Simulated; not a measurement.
**MgO: geometry relaxation (part 1 of 2)**

MgO (Fm-3m, 2 atoms in the cell), computed with DFT PBE, scalar-relativistic, plane waves, PAW, no spin polarisation.

The structure derives from an entry of the Crystallography Open Database. It belongs to a series of runs on one base structure; here: relaxed at 50 GPa. Figures and captions count atoms from 1; the log counts them from 0 in places.

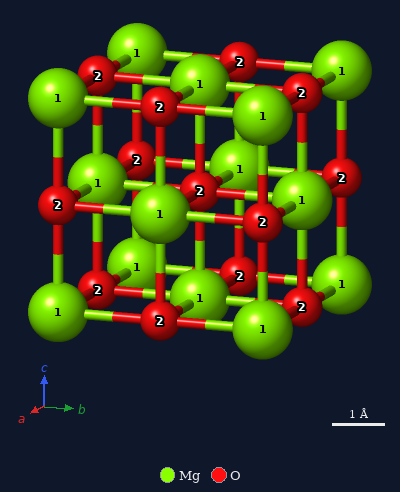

*The starting structure (ball-and-stick view of the cell 4 times as large as that of the calculation, set on its symmetry axes, seen slightly off an axis; atoms are numbered from 1 in the order of the input).*

Near neighbours in the crystal (not all of them lie inside the picture): Mg has 6 O at 2.13 Å; O has 6 Mg at 2.13 Å.

### Input
```yaml
crystal:
  lattice:
    - [0.0, 2.1269229054, 2.1269229054]
    - [2.1269229054, 0.0, 2.1269229054]
    - [2.1269229054, 2.1269229054, 0.0]
  atoms:
    - { symbol: Mg, position: [0.0, 0.0, 0.0] }
    - { symbol: O, position: [0.5, 0.5, 0.5] }
basis:
  ecutwfc: 420
kpoints:
  mp_grid: { grid: [10, 10, 10] }
hamiltonian:
  xc: pbe
scf:
  occupations: { method: fixed }
output:
  forces: true
  stress: true
  eigenvalues: true
relax:
  adjacent_minimum: "off"
  f_tol: 0.001
  max_steps: 60
  cell: { stress_tol: 0.02, p_target: 50.0 }
```

Launched with:
```bash
dft run input.yaml --threads 1 --pin off --max-ram 3072MiB --backend cpu --events-out ev --progress --plain --runs-dir out
```

### Log
```
Engine: dft, x86_64-unknown-linux-gnu
Pseudopotentials: kind: paw
Pseudopotential: Mg, paw, valence charge 10, recommended cutoff 420 eV (normal), Mg.paw
Pseudopotential: O, paw, valence charge 6, recommended cutoff 420 eV (normal), O.paw
Functional definition: PBE
  parameter kappa = 0.804
  parameter beta = 0.06672455060314922
  exchange = pbe_x(kappa = kappa, mu = beta*pi^2/3)
  correlation = pbe_c(beta = beta)
Crystal: 2 atoms, lattice volume = 19.244 Å³
Basis set: ecut = 420 eV, 339 PW (Γ), exchange–correlation on 48×48×48 points (8 copies of the dense FFT grid, shifted against one another)
Bands: 12, of which v1, the nominal top of the filled ones, is band 8 counted from 1 (7 counted from 0)
Symmetry: 48 space group operations
Space group: Fm-3m (ITA 225), of the structure as read, at distance tolerance 2.7e-5 Å
k-points: 47 of 1000
Non-local potential: Mg, projectors of the file, l = 0: 3, l = 1: 2, l = 2: 1
Non-local potential: O, projectors of the file, l = 0: 2, l = 1: 2, l = 2: 1
PAW form: soft (Blöchl's): semilocal exchange-correlation on the pseudo side does not see the compensation charge
PAW one-centre angular grid: Mg, 110 points (default); XC on 64 Gauss nodes
PAW one-centre angular grid: O, 110 points (default); XC on 64 Gauss nodes
Initial density: superposition of atomic densities (neutral atoms: chi_scale 0, normalization atom), corrected by the library's trained network
Initial wavefunctions: pseudopotential atomic-orbital guess
Functional: x = pbe(κ = 0.804, μ = 0.2195149727645171), c = pbe(β = 0.06672455060314922)
SCF iter   1: F=—  HF=-2494.138993 eV  |F-HF|=—  |Δ(HF+E_count)|=         —  Δρ=6.11e-4  dr2=2.33e-5  ethr=1.77e-3  ⟨swp⟩=4.6  Hψ=2938  notcnv=0  defer=76
preconditioner: auto → none  [insulator: Δε(μ)=4.461 eV  Ē_g=18.203 eV  n_scr=8 (ndim 8)  ℏωp=23.9 eV  f_vac=0.000  ε∞_Penn≈2.7]
SCF iter   2: F=—  HF=-2494.138921 eV  |F-HF|=—  |Δ(HF+E_count)|=   7.15e-5  Δρ=4.71e-4  dr2=2.43e-5  ethr=1.45e-7  ⟨swp⟩=2.5  Hψ=1443  notcnv=0  defer=92
SCF iter   3: F=—  HF=-2494.138927 eV  |F-HF|=—  |Δ(HF+E_count)|=   5.91e-6  Δρ=2.27e-4  dr2=1.95e-6  ethr=1.45e-7  ⟨swp⟩=2.0  Hψ=667  notcnv=0  defer=91
SCF iter   4: F=—  HF=-2494.138956 eV  |F-HF|=—  |Δ(HF+E_count)|=   2.89e-5  Δρ=8.46e-5  dr2=8.96e-7  ethr=1.22e-8  ⟨swp⟩=2.5  Hψ=851  notcnv=0  defer=92
SCF iter   5: F=—  HF=-2494.138956 eV  |F-HF|=—  |Δ(HF+E_count)|=   6.09e-8  Δρ=4.50e-5  dr2=2.81e-7  ethr=5.60e-9  ⟨swp⟩=1.0  Hψ=564  notcnv=0  defer=92
SCF iter   6: F=-2494.138956 eV  HF=-2494.138956 eV  |F-HF|=1.69e-8  |Δ(HF+E_count)|=   7.02e-8  Δρ=1.19e-5  dr2=2.00e-8  ethr=6.25e-10  ⟨swp⟩=7.5  Hψ=2500  notcnv=0
SCF 1 converged in 6 iterations: F = -2494.138956 eV  dr2 = 2.00e-8
  greatest PAW one-centre occupation: 1.000 electrons in one spin orbital (limit 2), on the Mg atom at site 0 (counted from 0), in its partial waves of l = 0
relax step   1: F+E_penalty+E_count = -2494.13895603 eV  Δ(F+E_penalty+E_count) = +0.000e0 eV  max|allowed force component| = 6.456e-29 eV/Å  Δτ_max = 0.0000 Å  P = -0.003 GPa  Ω = 19.244 Å³  (6 SCF iters, dr2 threshold 1.00e-7 eV, accepted)
Crystal: 2 atoms, lattice volume = 16.576 Å³
Basis set: ecut = 420 eV, 331 PW (Γ), exchange–correlation on 48×48×48 points (8 copies of the dense FFT grid, shifted against one another)
Initial density: handed on by an earlier stage of this run
Initial wavefunctions: those handed on with the density
iter 1 solved again at ethr=2.31e-4 eV; its pass at ethr=3.10e-3 eV (dr2=3.70e-2 eV) is discarded
SCF iter   1: F=—  HF=-2493.934239 eV  |F-HF|=—  |Δ(HF+E_count)|=         —  Δρ=1.72e-2  dr2=3.72e-2  ethr=2.31e-4  ⟨swp⟩=1.0  Hψ=3621  notcnv=0  defer=8
preconditioner: auto → none  [insulator: Δε(μ)=6.062 eV  Ē_g=20.042 eV  n_scr=8 (ndim 8)  ℏωp=25.8 eV  f_vac=0.000  ε∞_Penn≈2.7]
SCF iter   2: F=—  HF=-2493.923223 eV  |F-HF|=—  |Δ(HF+E_count)|=   1.10e-2  Δρ=6.82e-3  dr2=4.26e-3  ethr=2.31e-4  ⟨swp⟩=2.0  Hψ=844  notcnv=0  defer=91
SCF iter   3: F=—  HF=-2493.921866 eV  |F-HF|=—  |Δ(HF+E_count)|=   1.36e-3  Δρ=2.30e-3  dr2=5.13e-4  ethr=2.66e-5  ⟨swp⟩=2.0  Hψ=806  notcnv=0  defer=92
SCF iter   4: F=—  HF=-2493.921922 eV  |F-HF|=—  |Δ(HF+E_count)|=   5.55e-5  Δρ=6.17e-4  dr2=3.62e-5  ethr=3.21e-6  ⟨swp⟩=2.0  Hψ=806  notcnv=0  defer=92
SCF iter   5: F=—  HF=-2493.921930 eV  |F-HF|=—  |Δ(HF+E_count)|=   7.87e-6  Δρ=8.82e-5  dr2=6.61e-7  ethr=2.26e-7  ⟨swp⟩=2.0  Hψ=752  notcnv=0  defer=23
SCF iter   6: F=-2493.921930 eV  HF=-2493.921930 eV  |F-HF|=6.78e-10  |Δ(HF+E_count)|=   7.46e-7  Δρ=6.10e-6  dr2=3.58e-9  ethr=1.25e-9  ⟨swp⟩=6.2  Hψ=3061  notcnv=0
SCF 2 converged in 6 iterations: F = -2493.921930 eV  dr2 = 3.58e-9
relax step   2: F+E_penalty+E_count = -2493.92193047 eV  Δ(F+E_penalty+E_count) = +2.170e-1 eV  max|allowed force component| = 2.950e-30 eV/Å  Δτ_max = 0.0000 Å  P = +30.870 GPa  Ω = 16.576 Å³  energy of the carried Pulay correction = +1.082e-2 eV  (6 SCF iters, dr2 threshold 2.00e-7 eV, accepted)
Crystal: 2 atoms, lattice volume = 15.268 Å³
Basis set: ecut = 420 eV, 307 PW (Γ), exchange–correlation on 48×48×48 points (8 copies of the dense FFT grid, shifted against one another)
iter 1 solved again at ethr=1.15e-4 eV; its pass at ethr=3.10e-3 eV (dr2=1.84e-2 eV) is discarded
SCF iter   1: F=—  HF=-2493.584778 eV  |F-HF|=—  |Δ(HF+E_count)|=         —  Δρ=1.26e-2  dr2=1.84e-2  ethr=1.15e-4  ⟨swp⟩=1.0  Hψ=3571  notcnv=0  defer=4
preconditioner: auto → none  [insulator: Δε(μ)=7.024 eV  Ē_g=21.074 eV  n_scr=0 (ndim 8)  ℏωp=26.9 eV  f_vac=0.000  ε∞_Penn≈2.6]
SCF iter   2: F=—  HF=-2493.579236 eV  |F-HF|=—  |Δ(HF+E_count)|=   5.54e-3  Δρ=4.59e-3  dr2=1.64e-3  ethr=1.15e-4  ⟨swp⟩=2.1  Hψ=845  notcnv=0  defer=92
SCF iter   3: F=—  HF=-2493.578645 eV  |F-HF|=—  |Δ(HF+E_count)|=   5.91e-4  Δρ=1.32e-3  dr2=1.39e-4  ethr=1.03e-5  ⟨swp⟩=2.1  Hψ=819  notcnv=0  defer=92
SCF iter   4: F=—  HF=-2493.578644 eV  |F-HF|=—  |Δ(HF+E_count)|=   9.14e-7  Δρ=2.85e-4  dr2=5.97e-6  ethr=8.71e-7  ⟨swp⟩=2.0  Hψ=838  notcnv=0  defer=89
SCF iter   5: F=-2493.578648 eV  HF=-2493.578648 eV  |F-HF|=1.34e-7  |Δ(HF+E_count)|=   3.42e-6  Δρ=3.69e-5  dr2=8.97e-8  ethr=1.25e-9  ⟨swp⟩=5.4  Hψ=3394  notcnv=0
SCF 3 converged in 5 iterations: F = -2493.578648 eV  dr2 = 8.97e-8
relax step   3: F+E_penalty+E_count = -2493.57864789 eV  Δ(F+E_penalty+E_count) = +3.433e-1 eV  max|allowed force component| = 3.829e-30 eV/Å  Δτ_max = 0.0000 Å  P = +56.242 GPa  Ω = 15.268 Å³  energy of the carried Pulay correction = +1.674e-2 eV  (5 SCF iters, dr2 threshold 2.00e-7 eV, accepted)
Crystal: 2 atoms, lattice volume = 15.556 Å³
iter 1 solved again at ethr=7.94e-6 eV; its pass at ethr=3.10e-3 eV (dr2=1.27e-3 eV) is discarded
SCF iter   1: F=—  HF=-2493.672896 eV  |F-HF|=—  |Δ(HF+E_count)|=         —  Δρ=3.13e-3  dr2=1.18e-3  ethr=7.94e-6  ⟨swp⟩=1.7  Hψ=3216  notcnv=0  defer=91
preconditioner: auto → none  [insulator: Δε(μ)=6.715 eV  Ē_g=20.752 eV  n_scr=0 (ndim 8)  ℏωp=26.6 eV  f_vac=0.000  ε∞_Penn≈2.6]
SCF iter   2: F=—  HF=-2493.672557 eV  |F-HF|=—  |Δ(HF+E_count)|=   3.38e-4  Δρ=1.17e-3  dr2=1.10e-4  ethr=7.38e-6  ⟨swp⟩=2.1  Hψ=844  notcnv=0  defer=92
SCF iter   3: F=—  HF=-2493.672512 eV  |F-HF|=—  |Δ(HF+E_count)|=   4.50e-5  Δρ=3.03e-4  dr2=7.40e-6  ethr=6.90e-7  ⟨swp⟩=2.0  Hψ=803  notcnv=0  defer=58
SCF iter   4: F=—  HF=-2493.672512 eV  |F-HF|=—  |Δ(HF+E_count)|=   5.64e-7  Δρ=5.86e-5  dr2=2.53e-7  ethr=4.63e-8  ⟨swp⟩=2.1  Hψ=768  notcnv=0  defer=83
SCF iter   5: F=-2493.672512 eV  HF=-2493.672512 eV  |F-HF|=6.06e-9  |Δ(HF+E_count)|=   1.31e-7  Δρ=7.48e-6  dr2=3.87e-9  ethr=1.25e-9  ⟨swp⟩=6.1  Hψ=2929  notcnv=0
SCF 4 converged in 5 iterations: F = -2493.672512 eV  dr2 = 3.87e-9
relax step   4: F+E_penalty+E_count = -2493.67251192 eV  Δ(F+E_penalty+E_count) = -9.386e-2 eV  max|allowed force component| = 2.866e-29 eV/Å  Δτ_max = 0.0000 Å  P = +49.828 GPa  Ω = 15.556 Å³  energy of the carried Pulay correction = +1.540e-2 eV  (5 SCF iters, dr2 threshold 2.00e-7 eV, accepted)
Crystal: 2 atoms, lattice volume = 15.548 Å³
iter 1 solved again at ethr=5.21e-9 eV; its pass at ethr=3.10e-3 eV (dr2=8.34e-7 eV) is discarded
SCF iter   1: F=—  HF=-2493.670112 eV  |F-HF|=—  |Δ(HF+E_count)|=         —  Δρ=8.25e-5  dr2=7.86e-7  ethr=5.21e-9  ⟨swp⟩=1.9  Hψ=3132  notcnv=0
preconditioner: auto → none  [insulator: Δε(μ)=6.738 eV  Ē_g=20.776 eV  n_scr=0 (ndim 8)  ℏωp=26.6 eV  f_vac=0.000  ε∞_Penn≈2.6]
SCF iter   2: F=—  HF=-2493.670106 eV  |F-HF|=—  |Δ(HF+E_count)|=   5.71e-6  Δρ=2.91e-5  dr2=7.42e-8  ethr=4.91e-9  ⟨swp⟩=2.0  Hψ=746  notcnv=0
SCF iter   3: F=-2493.670106 eV  HF=-2493.670106 eV  |F-HF|=3.52e-9  |Δ(HF+E_count)|=   3.09e-8  Δρ=6.57e-6  dr2=3.33e-9  ethr=4.60e-10  ⟨swp⟩=5.0  Hψ=2491  notcnv=0
SCF 5 converged in 3 iterations: F = -2493.670106 eV  dr2 = 3.33e-9
relax step   5: F+E_penalty+E_count = -2493.67010604 eV  Δ(F+E_penalty+E_count) = +2.406e-3 eV  max|allowed force component| = 3.366e-29 eV/Å  Δτ_max = 0.0000 Å  P = +49.995 GPa  Ω = 15.548 Å³  energy of the carried Pulay correction = +1.543e-2 eV  (3 SCF iters, dr2 threshold 7.36e-8 eV, accepted)
Basis set: ecut = 420 eV, 307 PW (Γ), exchange–correlation on 40×40×40 points (8 copies of the dense FFT grid, shifted against one another)
Initial wavefunctions: pseudopotential atomic-orbital guess (no wavefunctions were taken with the density)
iter 1 solved again at ethr=9.43e-8 eV; its pass at ethr=3.10e-3 eV (dr2=1.51e-5 eV) is discarded
SCF iter   1: F=—  HF=-2493.665251 eV  |F-HF|=—  |Δ(HF+E_count)|=         —  Δρ=9.00e-4  dr2=1.61e-5  ethr=9.43e-8  ⟨swp⟩=2.3  Hψ=4359  notcnv=0  defer=92
preconditioner: auto → none  [insulator: Δε(μ)=6.737 eV  Ē_g=20.776 eV  n_scr=0 (ndim 8)  ℏωp=26.6 eV  f_vac=0.000  ε∞_Penn≈2.6]
SCF iter   2: F=—  HF=-2493.665299 eV  |F-HF|=—  |Δ(HF+E_count)|=   4.80e-5  Δρ=4.24e-4  dr2=4.85e-6  ethr=9.43e-8  ⟨swp⟩=2.0  Hψ=752  notcnv=0  defer=73
SCF iter   3: F=—  HF=-2493.665310 eV  |F-HF|=—  |Δ(HF+E_count)|=   1.04e-5  Δρ=1.66e-4  dr2=8.96e-7  ethr=3.03e-8  ⟨swp⟩=2.0  Hψ=707  notcnv=0  defer=14
SCF iter   4: F=—  HF=-2493.665312 eV  |F-HF|=—  |Δ(HF+E_count)|=   1.65e-6  Δρ=1.24e-5  dr2=5.38e-9  ethr=5.60e-9  ⟨swp⟩=2.0  Hψ=752  notcnv=0
SCF iter   5: F=—  HF=-2493.665312 eV  |F-HF|=—  |Δ(HF+E_count)|=   1.30e-8  Δρ=6.41e-7  dr2=3.01e-11  ethr=3.36e-11  ⟨swp⟩=2.0  Hψ=752  notcnv=0
SCF iter   6: F=-2493.665312 eV  HF=-2493.665312 eV  |F-HF|=1.82e-12  |Δ(HF+E_count)|=  1.46e-11  Δρ=8.36e-8  dr2=1.95e-13  ethr=1.00e-12  ⟨swp⟩=6.7  Hψ=2736  notcnv=0
SCF 6 converged in 6 iterations: F = -2493.665312 eV  dr2 = 1.95e-13
relax step   6: F+E_penalty+E_count = -2493.66531158 eV  Δ(F+E_penalty+E_count) = +4.794e-3 eV  max|allowed force component| = 3.655e-29 eV/Å  Δτ_max = 0.0000 Å  P = +49.282 GPa  Ω = 15.548 Å³  stress off target by 7.18e-1 GPa  SCF on the basis re-selected at this cell (its energy is not comparable with the rows above)  (6 SCF iters)
basis re-selected at this cell: Δ(F+E_penalty+E_count) = +4.794e-3 eV, ΔP = -0.714 GPa vs the last step (what re-selecting the basis moved, of the pressure what is left beyond the Pulay correction that the steps carried, after the strain that the cell walked since its last selection, with what the two solves' SCF thresholds leave and, on support functions, any second-order correction that the steps lacked; it is no measure of the basis error at this ecutwfc). The dense FFT grid was sized anew with the basis: this SCF ran on 20×20×20 points, the steps before it on 24×24×24, so part of this shift can come from that change (see relax.cell in the input reference). This SCF's stress stands 7.18e-1 GPa from its target on what of the cell is left free (relax.cell.stress_tol is 2.00e-2 GPa) and its largest allowed force component is 3.66e-29 eV/Å (relax.f_tol is 1.00e-3 eV/Å): not within both, so this SCF does not close the relaxation
Crystal: 2 atoms, lattice volume = 15.515 Å³
iter 1 solved again at ethr=1.01e-7 eV; its pass at ethr=3.10e-3 eV (dr2=1.62e-5 eV) is discarded
```

Timing: the PBE cell relaxation behind this (2 atoms in its input) took 2.4 s of wall time on one thread of AMD EPYC 9R45 (Zen 5), with a peak memory of 0.33 GiB. The host was shared, so the time is rough. The program was a development build.
